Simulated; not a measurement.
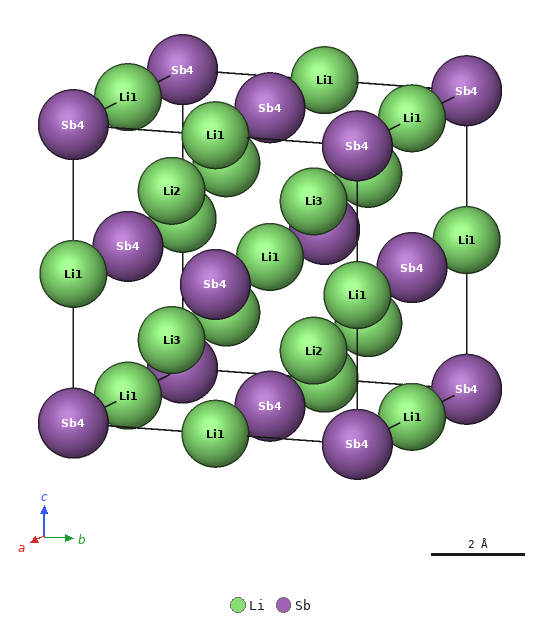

Fig. 1: The input geometry (spheres-only view of the cell 4 times as large as that of the calculation, set on its symmetry axes, seen slightly off an axis; atoms are numbered from 1 in the order of the input).

# Li3Sb: single-point calculation

Li3Sb (Fm-3m, 4 atoms in the cell), computed with DFT, PBEsol, plane waves, PAW, spin-orbit coupling.

The structure derives from an entry of the Crystallography Open Database. Figures and captions count atoms from 1; the log counts them from 0 in places.

## The program's output
```
Warning: crystal.symmetry: narrowed to the stabiliser of the k-point mesh — unitary ops 48 → 12, anti-unitary 48 → 12; excluded 72 operations that carry a point of the 8×8×8 mesh (shift [0.5, 0.5, 0.5]) off the mesh (the run samples exactly the mesh kpoints.mp_grid names, as under crystal.symmetry.detect: false, and its converged state has the mesh's symmetry, not the crystal's; ε∞, the Born charges and the force constants of a linear response (`dielectric:` by the response, `phonons.method: dfpt`) are averaged over those of the crystal's operations that the state keeps within a tolerance, where `mesh_tensors`, `unaveraged_element` or `gamma_mean_max_change_ev_ang2` stands beside them; a row that `dielectric.field_direction` solves alone is averaged likewise, with nothing beside; a Γ-centred mesh of equal divisions is mapped onto itself by every operation and keeps the whole group, as does a half-shifted one under kpoints.further_shifts: images)
Engine: dft, x86_64-unknown-linux-gnu
Pseudopotentials: kind: paw_fr
Pseudopotential: Li, paw_fr, valence charge 3, recommended cutoff 420 eV (normal), Li.paw#standard-fr
Pseudopotential: Sb, paw_fr, valence charge 15, recommended cutoff 420 eV (normal), Sb.paw#standard-fr
Functional definition: PBEsol
  exchange = pbesol_x
  correlation = pbesol_c
non-collinear run that drives no moment, with spin-orbit: no starting moment large enough to seed its density (crystal.atoms[].spin), no starting occupations that ask for one, no magnetisation constraint and no magnetic field, so the semilocal B_xc is pinned to zero
Crystal: 4 atoms, lattice volume = 70.543 Å³
Basis set: ecut = 600 eV, 2397 PW (Γ), exchange–correlation on 80×80×80 points (8 copies of the dense FFT grid, shifted against one another)
Bands: 32, of which v1, the nominal top of the filled ones, is band 24 counted from 1 (23 counted from 0)
Symmetry: 12 space group operations + 12 with time reversal
k-points: 60 of 512
Projection manifold: j_resolved (fully-relativistic pseudo-atomic orbitals)
Non-local potential: Li, projectors of the file, l = 0: 3, l = 1: 4, l = 2: 2
Non-local potential: Sb, projectors of the file, l = 0: 2, l = 1: 4, l = 2: 4, l = 3: 4
PAW form: soft (Blöchl's): semilocal exchange-correlation on the pseudo side does not see the compensation charge
PAW frozen core: Sb, regenerated for the run's functional, and the local potential with it (the file was generated under x = pbe(κ = 0.804, μ = 0.2195149727645171), c = pbe(β = 0.06672455060314922))
PAW one-centre angular grid: Li, 110 points (default); XC on 64 Gauss nodes
PAW one-centre angular grid: Sb, 590 points (default); XC on 64 Gauss nodes
Initial density: superposition of atomic densities (chi_scale 0.1, normalization cell, long waves kept (reshape's long-wave potential 0.00 eV rms))
Initial wavefunctions: pseudopotential atomic-orbital guess
Functional: x = pbesol(κ = 0.804, μ = 0.12345679012345678), c = pbesol(β = 0.046)
SCF iter   1: F=—  HF=-7022.236472 eV  |F-HF|=—  |Δ(HF+E_count)|=         —  Δρ=2.26e-2  dr2=4.66e-1  dr2_m=0.00e0 (ungated)  ethr=3.10e-3  |M|=0.00e0 ∫|m|=0.00e0 μB  |m|>n=0.0e0 m-floor=0.0e0 τ_xc=0.0e0  β_m=0.30  ⟨swp⟩=10.7  Hψ=5831  notcnv=0
preconditioner: auto → none  [insulator: Δε(μ)=0.357 eV  Ē_g=7.200 eV  σ=0.300 eV  W_gap=0.60  n_scr=14 (ndim 8)  ℏωp=12.5 eV  f_vac=0.000  D(μ)=0.10/eV (n_scr^D=0)  ε∞_Penn≈4.0]
SCF iter   2: F=—  HF=-7022.066113 eV  |F-HF|=—  |Δ(HF+E_count)|=   1.70e-1  Δρ=1.38e-2  dr2=1.01e-1  dr2_m=0.00e0 (ungated)  ethr=1.94e-3  |M|=0.00e0 ∫|m|=0.00e0 μB  |m|>n=0.0e0 m-floor=0.0e0 τ_xc=0.0e0  β_m=0.41  ⟨swp⟩=3.0  Hψ=1841  notcnv=0  defer=108
SCF iter   3: F=—  HF=-7022.046552 eV  |F-HF|=—  |Δ(HF+E_count)|=   1.96e-2  Δρ=5.93e-3  dr2=1.35e-2  dr2_m=0.00e0 (ungated)  ethr=4.19e-4  |M|=0.00e0 ∫|m|=0.00e0 μB  |m|>n=0.0e0 m-floor=0.0e0 τ_xc=0.0e0  β_m=0.66  ⟨swp⟩=3.0  Hψ=1426  notcnv=0  defer=108
SCF iter   4: F=—  HF=-7022.048258 eV  |F-HF|=—  |Δ(HF+E_count)|=   1.71e-3  Δρ=4.64e-4  dr2=3.31e-4  dr2_m=0.00e0 (ungated)  ethr=5.61e-5  |M|=0.00e0 ∫|m|=0.00e0 μB  |m|>n=0.0e0 m-floor=0.0e0 τ_xc=0.0e0  β_m=0.63  ⟨swp⟩=1.8  Hψ=1009  notcnv=0  defer=108
SCF iter   5: F=—  HF=-7022.048141 eV  |F-HF|=—  |Δ(HF+E_count)|=   1.17e-4  Δρ=1.21e-4  dr2=9.56e-6  dr2_m=0.00e0 (ungated)  ethr=1.38e-6  |M|=0.00e0 ∫|m|=0.00e0 μB  |m|>n=0.0e0 m-floor=0.0e0 τ_xc=0.0e0  β_m=0.78  ⟨swp⟩=2.0  Hψ=1104  notcnv=0  defer=108
SCF iter   6: F=—  HF=-7022.048156 eV  |F-HF|=—  |Δ(HF+E_count)|=   1.56e-5  Δρ=1.46e-5  dr2=2.93e-7  dr2_m=0.00e0 (ungated)  ethr=3.98e-8  |M|=0.00e0 ∫|m|=0.00e0 μB  |m|>n=0.0e0 m-floor=0.0e0 τ_xc=0.0e0  β_m=0.87  ⟨swp⟩=2.0  Hψ=1175  notcnv=0  defer=148
SCF iter   7: F=-7022.048156 eV  HF=-7022.048156 eV  |F-HF|=6.15e-9  |Δ(HF+E_count)|=   1.14e-7  Δρ=3.57e-6  dr2=5.50e-9  dr2_m=0.00e0 (ungated)  ethr=4.17e-10  |M|=0.00e0 ∫|m|=0.00e0 μB  |m|>n=0.0e0 m-floor=0.0e0 τ_xc=0.0e0  ⟨swp⟩=15.3  Hψ=6645  notcnv=0
SCF 1 converged in 7 iterations: F = -7022.048156 eV  dr2 = 5.50e-9
  greatest PAW one-centre occupation: 1.000 electrons in one spin orbital (limit 2), on the Li atom at site 2 (counted from 0), in its partial waves of l = 0
SCF converged after 7 iterations
Magnetization: |M| = 0.0000 μB,  M = (+0.0000, +0.0000, +0.0000) μB
Absolute magnetization: 0.0000 μB (∫|m|)
  site 0: m = (+0.0000, +0.0000, +0.0000) μB, |m| = 0.0000 μB  (R = 1.17 Å)
  site 1: m = (+0.0000, +0.0000, +0.0000) μB, |m| = 0.0000 μB  (R = 1.17 Å)
  site 2: m = (+0.0000, +0.0000, +0.0000) μB, |m| = 0.0000 μB  (R = 1.17 Å)
  site 3: m = (+0.0000, +0.0000, +0.0000) μB, |m| = 0.0000 μB  (R = 1.17 Å)
Free energy (F): -7022.048156 eV
Harris-Foulkes:  -7022.048156 eV  (|F-HF|=6.15e-9)
Internal energy: -7022.046754 eV  (E = F + TS)
E sigma→0 (E₀):  -7022.047455 eV
Entropy (-TS):   -0.001402 eV (-0.350 meV/atom)
Fermi energy:    5.896990 eV
--- Per-component energies (eV) ---
  E_band       = -451.071551
  E_kinetic    = 274.605908
  E_local      = -2165.182607  (includes V_loc(G=0)·N_el)
  E_nonlocal   = 266.370721
  E_hartree    = 922.599245
  E_xc         = -170.058728
  E_vxc        = -138.905575  (∫ρ·V_xc dr)
  E_paw        = -4563.116814  (= ΣΔE_a)
  E_vpaw       = -533.155066  (= ΣTr[D̂ρ^β])
  E_aug_tail   = -0.000126  (compensation charges beyond the density's cutoff)
  E_ewald      = -1587.599656
  E_core_change = 0.335304  (= ΣΔE_core)
  E_smearing   = -0.001402  (= −TS)
  E_closure    = -0.000000  (closes the sum)
  Σ components = -7022.048156   (vs F -7022.048156, Δ=0.00e0)
--- Forces (eV/Å), atoms counted from 1 ---
  atom   1  Li     0.00000000    -0.00000000    -0.00000000
  atom   2  Li     0.00012246     0.00012246     0.00012246
  atom   3  Li    -0.00012246    -0.00012246    -0.00012246
  atom   4  Sb     0.00000000     0.00000000     0.00000000
  max |Σ_I F_I| component: 9.24e-18 eV/Å
--- Stress (GPa, compression-positive) ---
       -1.043304      -0.000567      -0.000567
       -0.000567      -1.043304      -0.000567
       -0.000567      -0.000567      -1.043304
  P = ⅓ Tr σ = -1.0433 GPa (-10.433 kbar)
--- Band table (eV; the first three rows and the last of 60) ---
  k-point 0: bands = ["-40.8446", "-40.8446", "-39.9840", "-39.9840", "-39.9751", "-39.9751", "-23.0924", "-23.0924", "-23.0924", "-23.0924", "-21.8548", "-21.8548", "-21.8476", "-21.8476", "-21.8476", "-21.8476", "-3.8425", "-3.8425", "4.8473", "4.8473", "5.4098", "5.4098", "5.5885", "5.5885", "7.8121", "7.8121", "8.4841", "8.4841", "8.4844", "8.4844", "8.6194", "8.6194"]
  k-point 1: bands = ["-40.8445", "-40.8445", "-39.9836", "-39.9836", "-39.9756", "-39.9756", "-23.0924", "-23.0924", "-23.0921", "-23.0921", "-21.8545", "-21.8545", "-21.8476", "-21.8476", "-21.8474", "-21.8474", "-3.7380", "-3.7380", "4.0840", "4.0840", "4.8705", "4.8705", "5.4582", "5.4582", "7.9849", "7.9849", "8.6311", "8.6311", "8.9188", "8.9188", "9.3816", "9.3816"]
  k-point 2: bands = ["-40.8444", "-40.8444", "-39.9825", "-39.9825", "-39.9766", "-39.9766", "-23.0923", "-23.0923", "-23.0916", "-23.0916", "-21.8539", "-21.8539", "-21.8476", "-21.8476", "-21.8469", "-21.8469", "-3.5105", "-3.5105", "2.8161", "2.8161", "4.5634", "4.5634", "5.2008", "5.2008", "7.9020", "7.9020", "8.2128", "8.2128", "8.5847", "8.5847", "10.0226", "10.0226"]
  k-point 59: bands = ["-40.8442", "-40.8442", "-39.9799", "-39.9799", "-39.9794", "-39.9794", "-23.0920", "-23.0920", "-23.0911", "-23.0911", "-21.8532", "-21.8532", "-21.8474", "-21.8474", "-21.8464", "-21.8464", "-3.1487", "-3.1487", "1.7203", "1.7203", "4.0363", "4.0363", "4.5853", "4.5853", "7.5696", "7.5696", "8.1663", "8.1663", "8.5830", "8.5830", "11.5573", "11.5573"]
```

## File rho_z.tsv
```
# z_ang	rho[e/angstrom^3]	m_x[e/angstrom^3]	m_y[e/angstrom^3]	m_z[e/angstrom^3]	m_norm[e/angstrom^3]
# format = dft-planar-average/11
# lattice	0.000000000	3.279499477	3.279499477
# lattice	3.279499477	0.000000000	3.279499477
# lattice	3.279499477	3.279499477	0.000000000
# sites	4
# site	3	3.279499477	3.279499477	3.279499477
# site	3	1.639749739	1.639749739	1.639749739
# site	3	4.919249216	4.919249216	4.919249216
# site	51	0.000000000	0.000000000	0.000000000
0.000000	8.448843e-1	0.000000e0	0.000000e0	0.000000e0	0.000000e0
0.115948	8.110733e-1	0.000000e0	0.000000e0	0.000000e0	0.000000e0
0.231896	7.200160e-1	0.000000e0	0.000000e0	0.000000e0	0.000000e0
0.347843	5.978962e-1	0.000000e0	0.000000e0	0.000000e0	0.000000e0
0.463791	4.761748e-1	0.000000e0	0.000000e0	0.000000e0	0.000000e0
0.579739	3.812321e-1	0.000000e0	0.000000e0	0.000000e0	0.000000e0
0.695687	3.265401e-1	0.000000e0	0.000000e0	0.000000e0	0.000000e0
0.811635	3.098279e-1	0.000000e0	0.000000e0	0.000000e0	0.000000e0
0.927583	3.160934e-1	0.000000e0	0.000000e0	0.000000e0	0.000000e0
1.043530	3.246020e-1	0.000000e0	0.000000e0	0.000000e0	0.000000e0
1.159478	3.176097e-1	0.000000e0	0.000000e0	0.000000e0	0.000000e0
1.275426	2.874674e-1	0.000000e0	0.000000e0	0.000000e0	0.000000e0
1.391374	2.385766e-1	0.000000e0	0.000000e0	0.000000e0	0.000000e0
1.507322	1.839743e-1	0.000000e0	0.000000e0	0.000000e0	0.000000e0
1.623269	1.396199e-1	0.000000e0	0.000000e0	0.000000e0	0.000000e0
1.739217	1.186812e-1	0.000000e0	0.000000e0	0.000000e0	0.000000e0
1.855165	1.262751e-1	0.000000e0	0.000000e0	0.000000e0	0.000000e0
1.971113	1.569435e-1	0.000000e0	0.000000e0	0.000000e0	0.000000e0
2.087061	1.971343e-1	0.000000e0	0.000000e0	0.000000e0	0.000000e0
2.203009	2.304921e-1	0.000000e0	0.000000e0	0.000000e0	0.000000e0
2.318956	2.434158e-1	0.000000e0	0.000000e0	0.000000e0	0.000000e0
2.434904	2.304921e-1	0.000000e0	0.000000e0	0.000000e0	0.000000e0
2.550852	1.971343e-1	0.000000e0	0.000000e0	0.000000e0	0.000000e0
2.666800	1.569435e-1	0.000000e0	0.000000e0	0.000000e0	0.000000e0
2.782748	1.262751e-1	0.000000e0	0.000000e0	0.000000e0	0.000000e0
2.898695	1.186812e-1	0.000000e0	0.000000e0	0.000000e0	0.000000e0
3.014643	1.396199e-1	0.000000e0	0.000000e0	0.000000e0	0.000000e0
3.130591	1.839743e-1	0.000000e0	0.000000e0	0.000000e0	0.000000e0
3.246539	2.385766e-1	0.000000e0	0.000000e0	0.000000e0	0.000000e0
3.362487	2.874674e-1	0.000000e0	0.000000e0	0.000000e0	0.000000e0
3.478434	3.176097e-1	0.000000e0	0.000000e0	0.000000e0	0.000000e0
3.594382	3.246020e-1	0.000000e0	0.000000e0	0.000000e0	0.000000e0
3.710330	3.160934e-1	0.000000e0	0.000000e0	0.000000e0	0.000000e0
3.826278	3.098279e-1	0.000000e0	0.000000e0	0.000000e0	0.000000e0
3.942226	3.265401e-1	0.000000e0	0.000000e0	0.000000e0	0.000000e0
4.058174	3.812321e-1	0.000000e0	0.000000e0	0.000000e0	0.000000e0
4.174121	4.761748e-1	0.000000e0	0.000000e0	0.000000e0	0.000000e0
4.290069	5.978962e-1	0.000000e0	0.000000e0	0.000000e0	0.000000e0
4.406017	7.200160e-1	0.000000e0	0.000000e0	0.000000e0	0.000000e0
4.521965	8.110733e-1	0.000000e0	0.000000e0	0.000000e0	0.000000e0
```

This output came from the following input.

## Input file
```yaml
crystal:
  lattice:
    - [0.0, 3.2794994775, 3.2794994775]
    - [3.2794994775, 0.0, 3.2794994775]
    - [3.2794994775, 3.2794994775, 0.0]
  atoms:
    - { symbol: Li, position: [0.5, 0.5, 0.5] }
    - { symbol: Li, position: [0.25, 0.25, 0.25] }
    - { symbol: Li, position: [0.75, 0.75, 0.75] }
    - { symbol: Sb, position: [0.0, 0.0, 0.0] }
basis:
  ecutwfc: "600 eV"
  ecutrho_ratio: 4
kpoints:
  mp_grid: { grid: [8, 8, 8], shift: [0.5, 0.5, 0.5] }
hamiltonian:
  xc: pbesol
scf:
  occupations: { method: gaussian, width: 0.3 }
output:
  forces: true
  stress: true
  write_density: true
  write_potential: true
  elf: true
  volumetric_format: npy
magnetization:
  noncollinear: true
  spin_orbit: true
```

Run as:
```bash
dft run input.yaml --threads 8 --pin off --max-ram 15360MiB --backend cpu --events-out ev --progress --plain --runs-dir out
```

## Key numbers

- outcome: converged
- space group (tolerance 0.01 Å): Fm-3m (225)
- electrons treated: 24
- free energy: −7022.0482 eV
- Fermi energy: 5.897 eV
- net moment of the cell: 0.00 μB
- integrated absolute moment: 0.00 μB
- pressure: −1.04 GPa
- largest force (length of the vector): under 0.001 eV/Å
- hardware: 8 threads of Intel Xeon @ 2.50GHz (Skylake/Cascade Lake), 189 GiB of memory available, shared host
- wall time: 54 s (CPU time 100 s)
- peak memory: 1.1 GiB

Settings chosen away from the usual ones: scf.occupations.method = "gaussian", scf.occupations.width = 0.3, kpoints.mp_grid.shift = [0.5, 0.5, 0.5], basis.ecutwfc = "600 eV". These settings are looser than, or depart from, a standard set-up, so the numbers are not reference values for this system. Warnings of the run: the k-point mesh lowers the symmetry that the run can use.
